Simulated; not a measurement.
**AlBrH₄OSi: single points with varied inputs**

Aim: run AlBrH₄OSi under a spread of inputs, and see what each costs and gives.

Method: the settings change from run to run; program: unnamed code, Gaussian basis.

## Step 1: The molecule

The geometry comes from an earlier relaxation with PBE0-D4 in a triple-zeta def2 set; it is a stationary point, not always the lowest conformer.

SMILES `[SiH3][O][AlH][Br]`, 8 atoms, charge 0, spin multiplicity 1.

Atoms are counted from 1 here; the program's logs count them from 0.

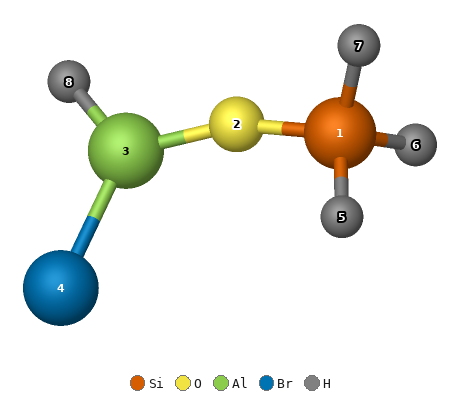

The structure; silicon orange, oxygen yellow, aluminium green, bromine blue, hydrogen grey; atoms are numbered from 1 in the order of the file.

As a file:

```mol
AlBrH4OSi
  3D, bonds by distance, orders not assigned

  8  7  0  0  0  0  0  0  0  0999 V2000
    0.2502    1.4296   -0.0194 Si  0  0
    0.2253   -0.1650    0.3221 O   0  0
   -0.1353   -1.7943    0.2104 Al  0  0
   -1.4839   -2.4820   -1.4521 Br  0  0
   -0.4343    1.7014   -1.3108 H   0  0
   -0.4391    2.1777    1.0636 H   0  0
    1.6595    1.8910   -0.1105 H   0  0
    0.4498   -2.8157    1.2411 H   0  0
  1  2  8  0
  2  3  8  0
  3  4  8  0
  1  5  8  0
  1  6  8  0
  1  7  8  0
  3  8  8  0
M  END
```

## Step 2: CCSD/def2-TZVPD

This run has atoms shaken by 0.15 Å.

in.yaml reads:

```yaml
crystal:
  periodic: [false, false, false]
  atoms:
    - {symbol: Si, position_ang: [0.357570, 1.506718, 0.118432]}
    - {symbol: O, position_ang: [0.430305, -0.176423, 0.332368]}
    - {symbol: Al, position_ang: [-0.220021, -2.004096, 0.243692]}
    - {symbol: Br, position_ang: [-1.497447, -2.224756, -1.359641]}
    - {symbol: H, position_ang: [-0.310078, 1.642198, -1.350918]}
    - {symbol: H, position_ang: [-0.421455, 2.082898, 0.956300]}
    - {symbol: H, position_ang: [1.756358, 1.697923, -0.149269]}
    - {symbol: H, position_ang: [0.315915, -2.750289, 1.151988]}
basis:
  gaussian: {orbitals: def2-TZVPD}
hamiltonian: {xc: {name: HF}}
correlation: {method: ccsd}
```

Command:

```
dft run in.yaml --threads 4 --pin off --events-out ev --progress --plain --max-ram 10444MiB
```

What it wrote:

```text
Functional definition: HF
  name "HF"
  cite "Fock, Z. Phys. 61, 126 (1930) doi:10.1007/BF01340294"
  parent pbe
  exchange = exact_x
  correlation = 0
1443 factors; integrals over basis functions are off by at most 9.4e-4 eV
mean field evaluation 1: about -86543.4502 eV, gradient 4.5e1 eV
mean field evaluation 2: about -86543.5742 eV, gradient 4.5e1 eV
mean field evaluation 4: about -86547.8955 eV, gradient 3.5e0 eV
mean field evaluation 8: about -86547.9607 eV, gradient 2.8e-1 eV
mean field evaluation 16: about -86543.4522 eV, gradient 4.5e1 eV
mean field -86547.96101201 eV, -3180.5789028763 hartree, gradient 5.6e-6 eV, S^2 0.000000; 0 other end points of the search recorded, 0 dependent functions left out
20 core orbitals not correlated: weight in the atoms' cores, before any rotation towards them, 0.996 or more for the frozen orbitals, at most 0.004 for the correlated occupied ones
reference -86547.96101201 eV, -3180.5789028763 hartree; 17, 17 occupied and 182, 182 virtual orbitals, 1443 factors
second order -19.31531111 eV of doubles, -0.00000000 eV of singles
cycle   1  -19.56387782 eV  change   -2.5e-1 eV  update   1.1e-1
cycle   2  -20.08379699 eV  change   -5.2e-1 eV  update   3.4e-2
cycle   3  -20.22490717 eV  change   -1.4e-1 eV  update   1.9e-2
cycle   4  -20.20791990 eV  change    1.7e-2 eV  update   4.7e-3
cycle   5  -20.20525595 eV  change    2.7e-3 eV  update   2.4e-3
cycle   6  -20.20678564 eV  change   -1.5e-3 eV  update   7.9e-4
cycle   7  -20.20653975 eV  change    2.5e-4 eV  update   3.8e-4
cycle   8  -20.20640100 eV  change    1.4e-4 eV  update   1.3e-4
cycle   9  -20.20646774 eV  change   -6.7e-5 eV  update   5.0e-5
cycle  10  -20.20649645 eV  change   -2.9e-5 eV  update   1.8e-5
Total energy: -86568.16750846 eV, -3181.3214779245 hartree
```

Run time: 35 s. Hardware: 4 threads of Arm Neoverse V2, shared host; peak memory 3.2 GiB.

T1 0.011.

## Step 3: CAM-B3LYP/pcseg-2

Options: multiplicity 3, a grid of angular degree 23, D3(BJ) dispersion.

in.yaml reads:

```yaml
crystal:
  periodic: [false, false, false]
  atoms:
    - {symbol: Si, position_ang: [0.250245, 1.429638, -0.019445]}
    - {symbol: O, position_ang: [0.225303, -0.164968, 0.322113]}
    - {symbol: Al, position_ang: [-0.135324, -1.794273, 0.210350]}
    - {symbol: Br, position_ang: [-1.483881, -2.481961, -1.452122]}
    - {symbol: H, position_ang: [-0.434271, 1.701435, -1.310824]}
    - {symbol: H, position_ang: [-0.439149, 2.177651, 1.063556]}
    - {symbol: H, position_ang: [1.659487, 1.891033, -0.110520]}
    - {symbol: H, position_ang: [0.449790, -2.815654, 1.241093]}
basis:
  gaussian: {orbitals: pcseg-2, final_grid: {core_spheres: 8, valence_spheres: 7, degree: 23}}
magnetization: {spin_polarized: true, initial_magnetization: 2}
hamiltonian: {xc: {name: CAM-B3LYP}, dispersion: d3bj}
output: {forces: true}
```

Same command.

What it wrote, cut to the lines that bear on the results:

```text
Functional definition: CAM-B3LYP
  name "CAM-B3LYP"
  cite "Yanai, Tew & Handy, Chem. Phys. Lett. 393, 51 (2004) doi:10.1016/j.cplett.2004.06.011"
  cite "Iikura, Tsuneda, Yanai & Hirao, J. Chem. Phys. 115, 3540 (2001) doi:10.1063/1.1383587"
  cite "Becke, Phys. Rev. A 38, 3098 (1988) doi:10.1103/PhysRevA.38.3098"
  cite "Lee, Yang & Parr, Phys. Rev. B 37, 785 (1988) doi:10.1103/PhysRevB.37.785"
  cite "Vosko, Wilk & Nusair, Can. J. Phys. 58, 1200 (1980) doi:10.1139/p80-159"
[...]
  # Exact exchange under (alpha + beta erf(omega r))/r, Becke's under what is left of 1/r.
[...]
1294 factors; their error is unknown
277 factors; integrals over basis functions are off by at most 7.8e-5 eV
[...]
mean field -86637.30731653 eV, -3183.8623190063 hartree, gradient 7.1e-6 eV, S^2 2.011292; 6 other end points of the search recorded, 0 dependent functions left out
[...]
reference -86637.30747279 eV, -3183.8623247487 hartree; 38, 36 occupied and 159, 161 virtual orbitals, 1294 factors
Total energy: -86637.46937806 eV, -3183.8682746579 hartree
Atom 0 at     0.250245     1.429638    -0.019445 Å, force     0.183841    -0.420182     0.392623 eV/Å
Atom 1 at     0.225303    -0.164968     0.322113 Å, force    -0.014285     0.943296    -0.242693 eV/Å
Atom 2 at    -0.135324    -1.794273     0.210350 Å, force     0.504687     1.186767     0.326243 eV/Å
Atom 3 at    -1.483881    -2.481961    -1.452122 Å, force    -0.660973    -0.710210    -0.708504 eV/Å
Atom 4 at    -0.434271     1.701435    -1.310824 Å, force     0.019630    -0.057280     0.060271 eV/Å
Atom 5 at    -0.439149     2.177651     1.063556 Å, force     0.048416    -0.011179    -0.150599 eV/Å
Atom 6 at     1.659487     1.891033    -0.110520 Å, force    -0.157016     0.014325    -0.033883 eV/Å
Atom 7 at     0.449790    -2.815654     1.241093 Å, force     0.075699    -0.945537     0.356542 eV/Å
Dipole moment:    -0.223751    -0.268148    -0.236421 e Å
```

Run time: 24 s. Hardware: 4 threads of Arm Neoverse V2, shared host; peak memory 1.2 GiB.

Largest force 1.330 eV/Å, dipole 2.03 D, ⟨S²⟩ 2.011.

## Step 4: B3LYP5/STO-3G

This run has atoms shaken by 0.03 Å, high accuracy.

in.yaml reads:

```yaml
crystal:
  periodic: [false, false, false]
  atoms:
    - {symbol: Si, position_ang: [0.221419, 1.434823, -0.036489]}
    - {symbol: O, position_ang: [0.222128, -0.153407, 0.334226]}
    - {symbol: Al, position_ang: [-0.120482, -1.768976, 0.188901]}
    - {symbol: Br, position_ang: [-1.452119, -2.497710, -1.482293]}
    - {symbol: H, position_ang: [-0.432912, 1.664069, -1.300371]}
    - {symbol: H, position_ang: [-0.457320, 2.161572, 1.078158]}
    - {symbol: H, position_ang: [1.658524, 1.908833, -0.069890]}
    - {symbol: H, position_ang: [0.446206, -2.832313, 1.260279]}
basis:
  gaussian: {orbitals: STO-3G}
hamiltonian: {xc: {name: B3LYP5}}
accuracy: high
output: {forces: true}
```

Launched as before.

What it wrote, cut to the lines that bear on the results:

```text
Functional definition: B3LYP5
  name "B3LYP5"
  cite "Stephens, Devlin, Chabalowski & Frisch, J. Phys. Chem. 98, 11623 (1994) doi:10.1021/j100096a001"
  cite "Becke, Phys. Rev. A 38, 3098 (1988) doi:10.1103/PhysRevA.38.3098"
  cite "Lee, Yang & Parr, Phys. Rev. B 37, 785 (1988) doi:10.1103/PhysRevB.37.785"
  cite "Vosko, Wilk & Nusair, Can. J. Phys. 58, 1200 (1980) doi:10.1139/p80-159"
[...]
772 factors; integrals over basis functions are off by at most 1.9e-8 eV
[...]
mean field -85662.78900232 eV, -3148.0494315113 hartree, gradient 3.2e-8 eV, S^2 0.000000; 0 other end points of the search recorded, 0 dependent functions left out
[...]
reference -85662.78903823 eV, -3148.0494328310 hartree; 37, 37 occupied and 8, 8 virtual orbitals, 772 factors
Total energy: -85662.78903823 eV, -3148.0494328310 hartree
Atom 0 at     0.221419     1.434823    -0.036489 Å, force     1.000443     1.049994     0.970578 eV/Å
Atom 1 at     0.222128    -0.153407     0.334226 Å, force    -0.082289    -1.948350     0.259460 eV/Å
Atom 2 at    -0.120482    -1.768976     0.188901 Å, force     0.327680    -0.618723     0.783390 eV/Å
Atom 3 at    -1.452119    -2.497710    -1.482293 Å, force     0.585117     0.405224     0.685201 eV/Å
Atom 4 at    -0.432912     1.664069    -1.300371 Å, force    -0.099791     0.288030    -0.228387 eV/Å
Atom 5 at    -0.457320     2.161572     1.078158 Å, force     0.317628    -0.342702    -0.877739 eV/Å
Atom 6 at     1.658524     1.908833    -0.069890 Å, force    -1.329821    -0.340622    -0.151130 eV/Å
Atom 7 at     0.446206    -2.832313     1.260279 Å, force    -0.718967     1.507148    -1.441373 eV/Å
Dipole moment:     0.245701     0.281117     0.246583 e Å
```

Run time: 1.4 s. Hardware: 4 threads of Arm Neoverse V2, shared host; peak memory 0.42 GiB.

Largest force 2.206 eV/Å, dipole 2.15 D.

## Step 5: B2PLYP/def2-mTZVPP

in.yaml reads:

```yaml
crystal:
  periodic: [false, false, false]
  atoms:
    - {symbol: Si, position_ang: [0.250245, 1.429638, -0.019445]}
    - {symbol: O, position_ang: [0.225303, -0.164968, 0.322113]}
    - {symbol: Al, position_ang: [-0.135324, -1.794273, 0.210350]}
    - {symbol: Br, position_ang: [-1.483881, -2.481961, -1.452122]}
    - {symbol: H, position_ang: [-0.434271, 1.701435, -1.310824]}
    - {symbol: H, position_ang: [-0.439149, 2.177651, 1.063556]}
    - {symbol: H, position_ang: [1.659487, 1.891033, -0.110520]}
    - {symbol: H, position_ang: [0.449790, -2.815654, 1.241093]}
basis:
  gaussian: {orbitals: def2-mTZVPP}
hamiltonian: {xc: {name: B2PLYP}}
output: {forces: true}
```

The command is unchanged.

What it wrote, cut to the lines that bear on the results:

```text
Functional definition: B2PLYP
  name "B2PLYP"
  cite "Grimme, J. Chem. Phys. 124, 034108 (2006) doi:10.1063/1.2148954"
  cite "Becke, Phys. Rev. A 38, 3098 (1988) doi:10.1103/PhysRevA.38.3098"
  cite "Lee, Yang & Parr, Phys. Rev. B 37, 785 (1988) doi:10.1103/PhysRevB.37.785"
[...]
1171 factors; integrals over basis functions are off by at most 1.4e-3 eV
[...]
mean field -86613.91969112 eV, -3183.0028396254 hartree, gradient 9.6e-7 eV, S^2 0.000000; 0 other end points of the search recorded, 0 dependent functions left out
20 core orbitals not correlated: weight in the atoms' cores, before any rotation towards them, 1.000 or more for the frozen orbitals, at most 0.000 for the correlated occupied ones
reference -86613.91987465 eV, -3183.0028463698 hartree; 17, 17 occupied and 92, 92 virtual orbitals, 1171 factors
second order -19.45195083 eV of doubles, -0.00000000 eV of singles
[...]
Total energy: -86619.17190137 eV, -3183.1958547919 hartree
Atom 0 at     0.250245     1.429638    -0.019445 Å, force     0.006631     0.573802    -0.129225 eV/Å
Atom 1 at     0.225303    -0.164968     0.322113 Å, force     0.076557    -0.070801     0.120992 eV/Å
Atom 2 at    -0.135324    -1.794273     0.210350 Å, force     0.086185    -0.333684     0.201151 eV/Å
Atom 3 at    -1.483881    -2.481961    -1.452122 Å, force    -0.108912    -0.073621    -0.132063 eV/Å
Atom 4 at    -0.434271     1.701435    -1.310824 Å, force     0.089619    -0.027262     0.167974 eV/Å
Atom 5 at    -0.439149     2.177651     1.063556 Å, force     0.088965    -0.092123    -0.140444 eV/Å
Atom 6 at     1.659487     1.891033    -0.110520 Å, force    -0.181168    -0.054457     0.011164 eV/Å
Atom 7 at     0.449790    -2.815654     1.241093 Å, force    -0.057878     0.078146    -0.099548 eV/Å
Dipole moment:     0.140658     0.074382     0.170309 e Å
```

Wall time 5.5 s (4 threads of Arm Neoverse V2, shared host); peak memory 0.42 GiB.

Largest force 0.588 eV/Å, dipole 1.12 D.

(Continued in part 2 of 2.)
